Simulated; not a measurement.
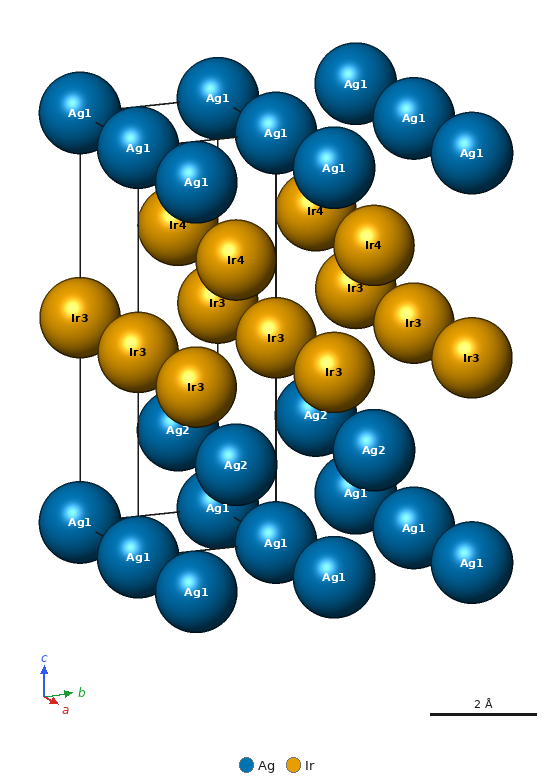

**Figure 1.** The structure as given in the input (spheres-only view of the cell of the calculation, repeated 2 × 2 × 1, seen slightly off an axis; atoms are numbered from 1 in the order of the input).

AgIr: geometry relaxation (part 1 of 2)

The run: geometry relaxation of AgIr (P4/nmm, 4 atoms in the cell). Method and program: DFT PBE, scalar-relativistic, plane waves, PAW, no spin polarisation.

The structure derives from an entry of the Crystallography Open Database. It belongs to a series of runs on one base structure; here: superlattice of 2 and 2 planes along [0 0 1]. Figures and captions count atoms from 1; the log counts them from 0 in places.

## Input
```yaml
crystal:
  lattice:
    - [2.8346790633, 0.0, 0.0]
    - [0.0, 2.8346790633, 0.0]
    - [0.0, 0.0, 8.0176831525]
  atoms:
    - { symbol: Ag, position: [0.0, 0.0, 0.0] }
    - { symbol: Ag, position: [0.5, 0.5, 0.25] }
    - { symbol: Ir, position: [0.0, 0.0, 0.5] }
    - { symbol: Ir, position: [0.5, 0.5, 0.75] }
basis:
  ecutwfc: 420
kpoints:
  mp_grid: { grid: [12, 12, 6] }
hamiltonian:
  xc: pbe
scf:
  occupations: { method: gaussian, width: 0.1 }
output:
  forces: true
  stress: true
  eigenvalues: true
  populations: true
relax:
  adjacent_minimum: "off"
  f_tol: 0.01
  max_steps: 45
  cell: { stress_tol: 0.05 }
```

Hardware: 2 threads of Intel Xeon (Sapphire Rapids), 32 GiB of memory available, shared host.

Run as:
```bash
dft run input.yaml --threads 2 --pin off --max-ram 5120MiB --backend cpu --events-out ev --progress --plain --runs-dir out
```

## The program's output
```
Engine: dft, x86_64-unknown-linux-gnu
Pseudopotentials: kind: paw
Pseudopotential: Ag, paw, valence charge 19, recommended cutoff 420 eV (normal), Ag.paw
Pseudopotential: Ir, paw, valence charge 17, recommended cutoff 420 eV (normal), Ir.paw
Functional definition: PBE
  parameter kappa = 0.804
  parameter beta = 0.06672455060314922
  exchange = pbe_x(kappa = kappa, mu = beta*pi^2/3)
  correlation = pbe_c(beta = beta)
Crystal: 4 atoms, lattice volume = 64.425 Å³
Basis set: ecut = 420 eV, 1255 PW (Γ), exchange–correlation on 40×40×108 points (8 copies of the dense FFT grid, shifted against one another)
Bands: 44, of which v1, the nominal top of the filled ones, is band 36 counted from 1 (35 counted from 0)
Symmetry: 16 space group operations
Space group: P4/nmm (ITA 129), of the structure as read, at distance tolerance 4.0e-5 Å
k-points: 112 of 864
Non-local potential: Ag, projectors of the file, l = 0: 3, l = 1: 2, l = 2: 2, l = 3: 1
Non-local potential: Ir, projectors of the file, l = 0: 3, l = 1: 2, l = 2: 2, l = 3: 1
PAW form: soft (Blöchl's): semilocal exchange-correlation on the pseudo side does not see the compensation charge
PAW one-centre angular grid: Ag, 590 points (default); XC on 64 Gauss nodes
PAW one-centre angular grid: Ir, 590 points (default); XC on 64 Gauss nodes
Initial density: superposition of atomic densities (neutral atoms: chi_scale 0, normalization atom), corrected by the library's trained network
Initial wavefunctions: pseudopotential atomic-orbital guess
Functional: x = pbe(κ = 0.804, μ = 0.2195149727645171), c = pbe(β = 0.06672455060314922)
SCF iter   1: F=—  HF=-39050.511168 eV  |F-HF|=—  |Δ(HF+E_count)|=         —  Δρ=1.60e-2  dr2=7.01e-1  ethr=1.77e-3  ⟨swp⟩=5.9  Hψ=15745  notcnv=0  defer=55
preconditioner: auto → Kerker (q_TF=auto, 2.779 Å⁻¹)  [metal: Δε(μ)=0.014 eV  Ē_g=9.151 eV  σ=0.100 eV  W_gap=0.08  n_scr=26 (ndim 8)  ℏωp=29.3 eV  f_vac=0.000  D(μ)=3.18/eV (n_scr^D=26)]
SCF iter   2: F=—  HF=-39050.474952 eV  |F-HF|=—  |Δ(HF+E_count)|=   3.62e-2  Δρ=8.93e-3  dr2=3.20e-1  ethr=9.74e-4  ⟨swp⟩=1.0  Hψ=5825  notcnv=0  defer=65
SCF iter   3: F=—  HF=-39050.445453 eV  |F-HF|=—  |Δ(HF+E_count)|=   2.95e-2  Δρ=2.02e-3  dr2=2.36e-2  ethr=4.44e-4  ⟨swp⟩=2.0  Hψ=5066  notcnv=0  defer=65
SCF iter   4: F=—  HF=-39050.442620 eV  |F-HF|=—  |Δ(HF+E_count)|=   2.83e-3  Δρ=8.66e-4  dr2=1.02e-3  ethr=3.28e-5  ⟨swp⟩=1.2  Hψ=5463  notcnv=0  defer=146
SCF iter   5: F=—  HF=-39050.442452 eV  |F-HF|=—  |Δ(HF+E_count)|=   1.68e-4  Δρ=2.50e-4  dr2=4.97e-5  ethr=1.42e-6  ⟨swp⟩=2.1  Hψ=7142  notcnv=0  defer=194
SCF iter   6: F=—  HF=-39050.442459 eV  |F-HF|=—  |Δ(HF+E_count)|=   6.55e-6  Δρ=5.36e-5  dr2=2.24e-6  ethr=6.90e-8  ⟨swp⟩=1.7  Hψ=5952  notcnv=0  defer=217
SCF iter   7: F=-39050.442459 eV  HF=-39050.442459 eV  |F-HF|=4.98e-9  |Δ(HF+E_count)|=   1.45e-8  Δρ=1.34e-5  dr2=9.44e-8  ethr=1.39e-10  ⟨swp⟩=8.0  Hψ=22409  notcnv=0
SCF 1 converged in 7 iterations: F = -39050.442459 eV  dr2 = 9.44e-8
  greatest PAW one-centre occupation: 1.000 electrons in one spin orbital (limit 2), on the Ag atom at site 1 (counted from 0), in its partial waves of l = 0
relax step   1: F+E_penalty+E_count = -39050.44245895 eV  Δ(F+E_penalty+E_count) = +0.000e0 eV  max|allowed force component| = 2.769e0 eV/Å  Δτ_max = 0.0000 Å  P = -5.688 GPa  Ω = 64.425 Å³  (7 SCF iters, dr2 threshold 1.00e-7 eV, accepted)
Crystal: 4 atoms, lattice volume = 62.300 Å³
Basis set: ecut = 420 eV, 1215 PW (Γ), exchange–correlation on 40×40×108 points (8 copies of the dense FFT grid, shifted against one another)
Initial density: handed on by an earlier stage of this run
Initial wavefunctions: those handed on with the density
iter 1 solved again at ethr=7.45e-4 eV; its pass at ethr=3.10e-3 eV (dr2=5.37e-1 eV) is discarded
SCF iter   1: F=—  HF=-39050.878422 eV  |F-HF|=—  |Δ(HF+E_count)|=         —  Δρ=2.57e-2  dr2=5.37e-1  ethr=7.45e-4  ⟨swp⟩=1.5  Hψ=22739  notcnv=0
preconditioner: auto → Kerker (q_TF=auto, 2.795 Å⁻¹)  [metal: Δε(μ)=0.028 eV  Ē_g=9.546 eV  σ=0.100 eV  W_gap=0.15  n_scr=26 (ndim 8)  ℏωp=29.8 eV  f_vac=0.000  D(μ)=1.80/eV (n_scr^D=8)]
SCF iter   2: F=—  HF=-39050.833413 eV  |F-HF|=—  |Δ(HF+E_count)|=   4.50e-2  Δρ=1.38e-2  dr2=2.11e-1  ethr=7.45e-4  ⟨swp⟩=1.0  Hψ=4929  notcnv=0
SCF iter   3: F=—  HF=-39050.809812 eV  |F-HF|=—  |Δ(HF+E_count)|=   2.36e-2  Δρ=1.92e-3  dr2=1.51e-2  ethr=2.93e-4  ⟨swp⟩=2.0  Hψ=5473  notcnv=0  defer=1
SCF iter   4: F=—  HF=-39050.808011 eV  |F-HF|=—  |Δ(HF+E_count)|=   1.80e-3  Δρ=8.98e-4  dr2=1.79e-3  ethr=2.10e-5  ⟨swp⟩=1.0  Hψ=5572  notcnv=0  defer=3
SCF iter   5: F=—  HF=-39050.807766 eV  |F-HF|=—  |Δ(HF+E_count)|=   2.45e-4  Δρ=3.29e-4  dr2=1.91e-4  ethr=2.49e-6  ⟨swp⟩=2.5  Hψ=7725  notcnv=0  defer=3
SCF iter   6: F=—  HF=-39050.807763 eV  |F-HF|=—  |Δ(HF+E_count)|=   2.99e-6  Δρ=6.04e-5  dr2=2.58e-6  ethr=2.66e-7  ⟨swp⟩=1.3  Hψ=4814  notcnv=0  defer=3
SCF iter   7: F=-39050.807762 eV  HF=-39050.807763 eV  |F-HF|=1.03e-7  |Δ(HF+E_count)|=   6.78e-8  Δρ=1.57e-5  dr2=1.91e-7  ethr=5.56e-10  ⟨swp⟩=7.8  Hψ=19551  notcnv=0
SCF 2 converged in 7 iterations: F = -39050.807762 eV  dr2 = 1.91e-7
relax step   2: F+E_penalty+E_count = -39050.80776244 eV  Δ(F+E_penalty+E_count) = -3.653e-1 eV  max|allowed force component| = 1.950e0 eV/Å  Δτ_max = 0.1965 Å  P = +9.383 GPa  Ω = 62.300 Å³  energy of the carried Pulay correction = +9.366e-4 eV  (7 SCF iters, dr2 threshold 4.00e-7 eV, accepted)
Crystal: 4 atoms, lattice volume = 66.187 Å³
Basis set: ecut = 420 eV, 1311 PW (Γ), exchange–correlation on 40×40×108 points (8 copies of the dense FFT grid, shifted against one another)
iter 1 solved again at ethr=2.05e-4 eV; its pass at ethr=3.10e-3 eV (dr2=1.48e-1 eV) is discarded
SCF iter   1: F=—  HF=-39050.951361 eV  |F-HF|=—  |Δ(HF+E_count)|=         —  Δρ=1.07e-2  dr2=1.51e-1  ethr=2.05e-4  ⟨swp⟩=1.4  Hψ=21417  notcnv=0
preconditioner: auto → Kerker (q_TF=auto, 2.767 Å⁻¹)  [metal: Δε(μ)=0.016 eV  Ē_g=8.925 eV  σ=0.100 eV  W_gap=0.09  n_scr=26 (ndim 8)  ℏωp=28.9 eV  f_vac=0.000  D(μ)=2.58/eV (n_scr^D=18)]
SCF iter   2: F=—  HF=-39050.940024 eV  |F-HF|=—  |Δ(HF+E_count)|=   1.13e-2  Δρ=5.79e-3  dr2=6.39e-2  ethr=2.05e-4  ⟨swp⟩=1.0  Hψ=4928  notcnv=0
SCF iter   3: F=—  HF=-39050.933635 eV  |F-HF|=—  |Δ(HF+E_count)|=   6.39e-3  Δρ=1.05e-3  dr2=4.39e-3  ethr=8.88e-5  ⟨swp⟩=1.0  Hψ=4928  notcnv=0
SCF iter   4: F=—  HF=-39050.933097 eV  |F-HF|=—  |Δ(HF+E_count)|=   5.38e-4  Δρ=4.34e-4  dr2=5.78e-4  ethr=6.10e-6  ⟨swp⟩=1.1  Hψ=4967  notcnv=0
SCF iter   5: F=—  HF=-39050.933043 eV  |F-HF|=—  |Δ(HF+E_count)|=   5.42e-5  Δρ=1.73e-4  dr2=3.08e-5  ethr=8.02e-7  ⟨swp⟩=1.0  Hψ=4930  notcnv=0
SCF iter   6: F=—  HF=-39050.933048 eV  |F-HF|=—  |Δ(HF+E_count)|=   4.98e-6  Δρ=3.39e-5  dr2=9.28e-7  ethr=4.28e-8  ⟨swp⟩=2.0  Hψ=6968  notcnv=0
SCF iter   7: F=-39050.933048 eV  HF=-39050.933048 eV  |F-HF|=1.78e-8  |Δ(HF+E_count)|=   7.54e-8  Δρ=8.23e-6  dr2=4.56e-8  ethr=5.56e-10  ⟨swp⟩=5.2  Hψ=18216  notcnv=0
SCF 3 converged in 7 iterations: F = -39050.933048 eV  dr2 = 4.56e-8
relax step   3: F+E_penalty+E_count = -39050.93304789 eV  Δ(F+E_penalty+E_count) = -1.253e-1 eV  max|allowed force component| = 4.935e-1 eV/Å  Δτ_max = 0.0466 Å  P = -5.919 GPa  Ω = 66.187 Å³  energy of the carried Pulay correction = -7.529e-4 eV  (7 SCF iters, dr2 threshold 4.00e-7 eV, accepted)
Crystal: 4 atoms, lattice volume = 64.130 Å³
Basis set: ecut = 420 eV, 1279 PW (Γ), exchange–correlation on 40×40×108 points (8 copies of the dense FFT grid, shifted against one another)
iter 1 solved again at ethr=1.53e-5 eV; its pass at ethr=3.10e-3 eV (dr2=1.10e-2 eV) is discarded
SCF iter   1: F=—  HF=-39050.974286 eV  |F-HF|=—  |Δ(HF+E_count)|=         —  Δρ=2.69e-3  dr2=9.04e-3  ethr=1.53e-5  ⟨swp⟩=1.5  Hψ=20584  notcnv=0
preconditioner: auto → Kerker (q_TF=auto, 2.781 Å⁻¹)  [metal: Δε(μ)=0.009 eV  Ē_g=9.193 eV  σ=0.100 eV  W_gap=0.05  n_scr=26 (ndim 8)  ℏωp=29.3 eV  f_vac=0.000  D(μ)=2.14/eV (n_scr^D=18)]
SCF iter   2: F=—  HF=-39050.973144 eV  |F-HF|=—  |Δ(HF+E_count)|=   1.14e-3  Δρ=1.43e-3  dr2=3.68e-3  ethr=1.26e-5  ⟨swp⟩=1.0  Hψ=4928  notcnv=0
SCF iter   3: F=—  HF=-39050.972699 eV  |F-HF|=—  |Δ(HF+E_count)|=   4.45e-4  Δρ=2.88e-4  dr2=3.97e-4  ethr=5.11e-6  ⟨swp⟩=1.0  Hψ=4928  notcnv=0
SCF iter   4: F=—  HF=-39050.972688 eV  |F-HF|=—  |Δ(HF+E_count)|=   1.13e-5  Δρ=1.28e-4  dr2=7.37e-5  ethr=5.51e-7  ⟨swp⟩=1.0  Hψ=4928  notcnv=0
SCF iter   5: F=—  HF=-39050.972680 eV  |F-HF|=—  |Δ(HF+E_count)|=   8.06e-6  Δρ=4.83e-5  dr2=2.27e-6  ethr=1.02e-7  ⟨swp⟩=1.0  Hψ=4933  notcnv=0
SCF iter   6: F=-39050.972680 eV  HF=-39050.972680 eV  |F-HF|=1.11e-8  |Δ(HF+E_count)|=   4.17e-8  Δρ=9.53e-6  dr2=5.84e-8  ethr=5.56e-10  ⟨swp⟩=5.2  Hψ=18110  notcnv=0
SCF 4 converged in 6 iterations: F = -39050.972680 eV  dr2 = 5.84e-8
relax step   4: F+E_penalty+E_count = -39050.97267982 eV  Δ(F+E_penalty+E_count) = -3.963e-2 eV  max|allowed force component| = 2.496e-1 eV/Å  Δτ_max = 0.0056 Å  P = -0.073 GPa  Ω = 64.130 Å³  energy of the carried Pulay correction = +1.284e-4 eV  (6 SCF iters, dr2 threshold 4.00e-7 eV, accepted)
Crystal: 4 atoms, lattice volume = 64.306 Å³
iter 1 solved again at ethr=8.27e-6 eV; its pass at ethr=3.10e-3 eV (dr2=5.95e-3 eV) is discarded
SCF iter   1: F=—  HF=-39050.977091 eV  |F-HF|=—  |Δ(HF+E_count)|=         —  Δρ=1.77e-3  dr2=5.74e-3  ethr=8.27e-6  ⟨swp⟩=1.3  Hψ=20114  notcnv=0
preconditioner: auto → Kerker (q_TF=auto, 2.780 Å⁻¹)  [metal: Δε(μ)=0.015 eV  Ē_g=9.192 eV  σ=0.100 eV  W_gap=0.09  n_scr=26 (ndim 8)  ℏωp=29.3 eV  f_vac=0.000  D(μ)=2.16/eV (n_scr^D=18)]
SCF iter   2: F=—  HF=-39050.976758 eV  |F-HF|=—  |Δ(HF+E_count)|=   3.33e-4  Δρ=9.03e-4  dr2=2.40e-3  ethr=7.98e-6  ⟨swp⟩=1.0  Hψ=4928  notcnv=0
SCF iter   3: F=—  HF=-39050.976554 eV  |F-HF|=—  |Δ(HF+E_count)|=   2.04e-4  Δρ=2.04e-4  dr2=2.39e-4  ethr=3.33e-6  ⟨swp⟩=1.0  Hψ=4928  notcnv=0
SCF iter   4: F=—  HF=-39050.976544 eV  |F-HF|=—  |Δ(HF+E_count)|=   9.88e-6  Δρ=1.04e-4  dr2=1.68e-5  ethr=3.32e-7  ⟨swp⟩=1.0  Hψ=4928  notcnv=0
SCF iter   5: F=—  HF=-39050.976542 eV  |F-HF|=—  |Δ(HF+E_count)|=   2.75e-6  Δρ=2.69e-5  dr2=8.11e-7  ethr=2.33e-8  ⟨swp⟩=2.6  Hψ=7429  notcnv=0
SCF iter   6: F=-39050.976542 eV  HF=-39050.976542 eV  |F-HF|=8.88e-9  |Δ(HF+E_count)|=   4.15e-8  Δρ=5.04e-6  dr2=2.21e-8  ethr=5.56e-10  ⟨swp⟩=5.0  Hψ=16599  notcnv=0
SCF 5 converged in 6 iterations: F = -39050.976542 eV  dr2 = 2.21e-8
relax step   5: F+E_penalty+E_count = -39050.97654156 eV  Δ(F+E_penalty+E_count) = -3.862e-3 eV  max|allowed force component| = 2.665e-2 eV/Å  Δτ_max = 0.0098 Å  P = -0.059 GPa  Ω = 64.306 Å³  energy of the carried Pulay correction = +5.178e-5 eV  (6 SCF iters, dr2 threshold 4.00e-7 eV, accepted)
Crystal: 4 atoms, lattice volume = 64.272 Å³
iter 1 solved again at ethr=2.24e-7 eV; its pass at ethr=3.10e-3 eV (dr2=1.62e-4 eV) is discarded
SCF iter   1: F=—  HF=-39050.976644 eV  |F-HF|=—  |Δ(HF+E_count)|=         —  Δρ=2.16e-4  dr2=1.63e-4  ethr=2.24e-7  ⟨swp⟩=2.7  Hψ=18177  notcnv=0
preconditioner: auto → Kerker (q_TF=auto, 2.780 Å⁻¹)  [metal: Δε(μ)=0.011 eV  Ē_g=9.184 eV  σ=0.100 eV  W_gap=0.06  n_scr=26 (ndim 8)  ℏωp=29.3 eV  f_vac=0.000  D(μ)=2.17/eV (n_scr^D=18)]
SCF iter   2: F=—  HF=-39050.976641 eV  |F-HF|=—  |Δ(HF+E_count)|=   2.35e-6  Δρ=1.30e-4  dr2=8.26e-5  ethr=2.24e-7  ⟨swp⟩=1.0  Hψ=4928  notcnv=0
SCF iter   3: F=—  HF=-39050.976649 eV  |F-HF|=—  |Δ(HF+E_count)|=   7.87e-6  Δρ=3.25e-5  dr2=4.59e-6  ethr=1.15e-7  ⟨swp⟩=1.0  Hψ=4928  notcnv=0
SCF iter   4: F=—  HF=-39050.976649 eV  |F-HF|=—  |Δ(HF+E_count)|=   5.95e-7  Δρ=1.11e-5  dr2=9.52e-8  ethr=6.38e-9  ⟨swp⟩=1.0  Hψ=4931  notcnv=0
iter 5 did not close the SCF: its close was put off for the readings that it lacked (scf_convergence_deferred on its scf_iter line)
SCF iter   5: F=-39050.976649 eV  HF=-39050.976649 eV  |F-HF|=1.03e-8  |Δ(HF+E_count)|=   1.99e-8  Δρ=3.91e-6  dr2=1.42e-8  ethr=1.32e-10  ⟨swp⟩=2.1  Hψ=8293  notcnv=0
SCF iter   6: F=-39050.976649 eV  HF=-39050.976649 eV  |F-HF|=1.53e-10  |Δ(HF+E_count)|=   2.56e-9  Δρ=9.68e-7  dr2=7.12e-10  ethr=1.97e-11  ⟨swp⟩=1.9  Hψ=13478  notcnv=0
SCF 6 converged in 6 iterations: F = -39050.976649 eV  dr2 = 7.12e-10
relax step   6: F+E_penalty+E_count = -39050.97664874 eV  Δ(F+E_penalty+E_count) = -1.072e-4 eV  max|allowed force component| = 2.020e-4 eV/Å  Δτ_max = 0.0029 Å  P = +0.006 GPa  Ω = 64.272 Å³  energy of the carried Pulay correction = +6.636e-5 eV  (6 SCF iters, dr2 threshold 4.44e-8 eV, accepted)
Basis set: ecut = 420 eV, 1279 PW (Γ), exchange–correlation on 40×40×120 points (8 copies of the dense FFT grid, shifted against one another)
Initial wavefunctions: pseudopotential atomic-orbital guess (no wavefunctions were taken with the density)
iter 1 solved again at ethr=5.76e-8 eV; its pass at ethr=3.10e-3 eV (dr2=4.15e-5 eV) is discarded
SCF iter   1: F=—  HF=-39050.976298 eV  |F-HF|=—  |Δ(HF+E_count)|=         —  Δρ=2.01e-4  dr2=1.42e-6  ethr=5.76e-8  ⟨swp⟩=3.0  Hψ=28577  notcnv=0
preconditioner: auto → Kerker (q_TF=auto, 2.780 Å⁻¹)  [metal: Δε(μ)=0.010 eV  Ē_g=9.186 eV  σ=0.100 eV  W_gap=0.06  n_scr=26 (ndim 8)  ℏωp=29.3 eV  f_vac=0.000  D(μ)=2.17/eV (n_scr^D=18)]
SCF iter   2: F=—  HF=-39050.976352 eV  |F-HF|=—  |Δ(HF+E_count)|=   5.35e-5  Δρ=1.02e-4  dr2=3.56e-7  ethr=1.98e-9  ⟨swp⟩=1.4  Hψ=5182  notcnv=0
SCF iter   3: F=—  HF=-39050.976368 eV  |F-HF|=—  |Δ(HF+E_count)|=   1.62e-5  Δρ=4.10e-6  dr2=2.41e-9  ethr=4.94e-10  ⟨swp⟩=2.4  Hψ=8085  notcnv=0
SCF iter   4: F=—  HF=-39050.976368 eV  |F-HF|=—  |Δ(HF+E_count)|=   1.26e-8  Δρ=6.75e-7  dr2=2.88e-10  ethr=3.34e-12  ⟨swp⟩=2.0  Hψ=8586  notcnv=0
SCF iter   5: F=—  HF=-39050.976368 eV  |F-HF|=—  |Δ(HF+E_count)|=    0.00e0  Δρ=1.95e-7  dr2=4.26e-11  ethr=1.00e-12  ⟨swp⟩=1.0  Hψ=4928  notcnv=0
SCF iter   6: F=-39050.976368 eV  HF=-39050.976368 eV  |F-HF|=0.00e0  |Δ(HF+E_count)|=  7.28e-12  Δρ=4.12e-8  dr2=4.87e-12  ethr=1.00e-12  ⟨swp⟩=3.2  Hψ=13464  notcnv=0
SCF 7 converged in 6 iterations: F = -39050.976368 eV  dr2 = 4.87e-12
relax step   7: F+E_penalty+E_count = -39050.97636797 eV  Δ(F+E_penalty+E_count) = +2.808e-4 eV  max|allowed force component| = 1.961e-4 eV/Å  Δτ_max = 0.0000 Å  P = +0.012 GPa  Ω = 64.272 Å³  stress off target by 1.85e-2 GPa  SCF on the basis re-selected at this cell (its energy is not comparable with the rows above)  (6 SCF iters)
```

Run time: the PBE cell relaxation behind this (4 atoms in its input) needed 51 s (wall time) on 2 threads of Intel Xeon Platinum 8488C (Sapphire Rapids). The machine was shared, and the program was a development build.
